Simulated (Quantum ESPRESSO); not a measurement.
Computed O K edges (Quantum ESPRESSO XSpectra, LDA, excited-electron core hole (neutral cell), supercells with 5.4 to 7.0 Å between holes, Lorentzian half width 0.4 eV up to 4 eV, rising linearly to 1.75 eV at 25 eV (folded afterwards from narrower runs), without spin-orbit coupling) of these absorbers are given in random order:
A. Ti6O (P-31m): 6 Ti at 2.08 Å (octahedral, site symmetry -3m)
B. SrCoO3 (Pm-3m): 2 Co at 1.91 Å (linear, site symmetry 4/mmm)
C. Ho2BiO2 (I4/mmm): 4 Ho at 2.21 Å (distorted tetrahedral, site symmetry -4m2)

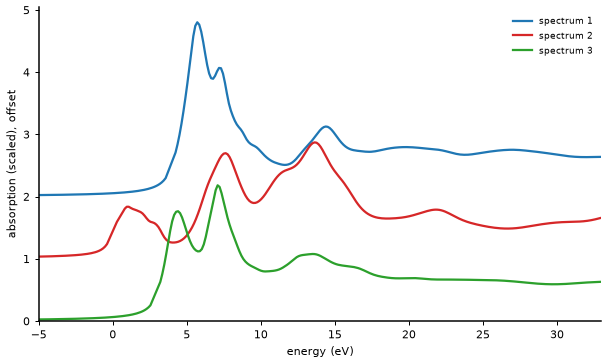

Energy from 523.1 eV of photon energy (total-energy differences, less 8.8 eV, the free-atom term for the hole's spin); mean of 1 over the first 20 eV. In the free atom LDA prices this hole about 4 eV below PBE, which is itself good to a few eV.

Question: Which spectrum belongs to which crystal?

Spectrum 1 is A (rising edge 527.2 eV, maxima 1.7 eV (2.80) and 3.2 eV (2.07) above its zero). Spectrum 2 is B (rising edge 523.5 eV, maxima 0.9 eV (0.84), 7.6 eV (1.70) and 13.6 eV (1.87) above its zero). Spectrum 3 is C (rising edge 526.3 eV, maxima 1.5 eV (1.76) and 4.2 eV (2.18) above its zero). After the best relative shift (up to 4 eV allowed) the most alike pair, Ho2BiO2 (I4/mmm) and Ti6O (P-31m), differs by 35 % r.m.s., the least alike, SrCoO3 (Pm-3m) and Ti6O (P-31m), by 60 %. Between 0 and 20 eV on the axis shown, these two part most near 5.6 eV, where Ti6O (P-31m) is higher by 2.1. The rising edges span 3.7 eV, lowest for SrCoO3 (Pm-3m).

The spins start ferromagnetically in a simple order, which needn't be the measured one; gap and edge can depend on it. The run has no spin polarisation, although Ho can carry a moment. Lanthanide 4f electrons are frozen in the core. Lifetime broadening is put in by hand, and intensities beyond about 20 eV depend on it. An odd electron count makes a spin-paired run metallic (right for a metal, not for a magnetic or distorted insulator) in Ho2BiO2 (I4/mmm). No gap over 0.35 eV is found on the unit cell's mesh (right for a metal, a fault of the functional for a small-gap or correlated insulator) in Ti6O (P-31m), SrCoO3 (Pm-3m) and Ho2BiO2 (I4/mmm). Some cells keep the holes under 6.5 Å apart, so shapes are probably not fully converged. The structures are entries of the Crystallography Open Database and the Materials Project (computed), used as given.

Wall times in the study that this comes from, which may hold more runs than are used here, on shared hosts:

| program | run | level | formula | atoms | k-mesh | cutoff | core hole | hardware | runs | wall time |
| --- | --- | --- | --- | --- | --- | --- | --- | --- | --- | --- |
| Quantum ESPRESSO's pw.x | SCF | LDA | Ho2BiO2 | 5 | 10×10×10 | 50 Ry | – | 4 MPI ranks of Arm Neoverse V2 | 1 | 2.2 min |
| Quantum ESPRESSO's pw.x | SCF | LDA | Ho2BiO2 | 10 | 5×5×5 | 50 Ry | various | 4 MPI ranks of Arm Neoverse V2 | 2 | 91 to 93 s each |
| Quantum ESPRESSO's ld1.x | pseudopotential | LDA | Ho2BiO2 | 10 | – | – | XCH | 1 thread of Arm Neoverse V2 | 1 | 0.61 s |
| Quantum ESPRESSO's xspectra.x | absorption spectrum | LDA | Ho2BiO2 | 10 | 6×6×6 | 50 Ry | XCH | 4 MPI ranks of Arm Neoverse V2 | 1 | 6 min |
| Quantum ESPRESSO's pw.x | SCF | LDA, spin-polarised | SrCoO3 | 5 | 7×7×7 | 50 Ry | – | 4 MPI ranks of Arm Neoverse V1 | 1 | 52 s |
| Quantum ESPRESSO's pw.x | SCF | LDA, spin-polarised | SrCoO3 | 10 | 7×7×7 | 50 Ry | various | 4 MPI ranks of Arm Neoverse V1 | 3 | 2.2 to 3.9 min each |
| Quantum ESPRESSO's ld1.x | pseudopotential | LDA | SrCoO3 | 10 | – | – | XCH | 1 thread of Arm Neoverse V1 | 1 | 0.64 s |
| Quantum ESPRESSO's xspectra.x | absorption spectrum | LDA | SrCoO3 | 10 | 8×8×8 | 50 Ry | XCH | 4 MPI ranks of Arm Neoverse V1 | 1 | 13 min |
| Quantum ESPRESSO's pw.x | SCF | LDA | Ti6O | 7 | 6×6×6 | 52 Ry | – | 8 MPI ranks of AMD EPYC 9B45 (Zen 5) | 1 | 13 s |
| Quantum ESPRESSO's pw.x | SCF | LDA | Ti6O | 21 | 4×4×4 | 52 Ry | various | 8 MPI ranks of AMD EPYC 9B45 (Zen 5) | 3 | 86 s to 2 min each |
| Quantum ESPRESSO's ld1.x | pseudopotential | LDA | Ti6O | 21 | – | – | XCH | 1 thread of AMD EPYC 9B45 (Zen 5) | 1 | 0.65 s |
| Quantum ESPRESSO's xspectra.x | absorption spectrum | LDA | Ti6O | 21 | 5×5×5 | 52 Ry | XCH | 8 MPI ranks of AMD EPYC 9B45 (Zen 5) | 1 | 6.8 min |

Each time is that of one step. Some steps read the files of earlier runs, which need not all be listed here.

[Hosts, paths, dates, database ids (printed as entryN), source tags and the programs' standing remarks are cut or masked in the printed files.]

[This study's Quantum ESPRESSO runs used version 7.5.]
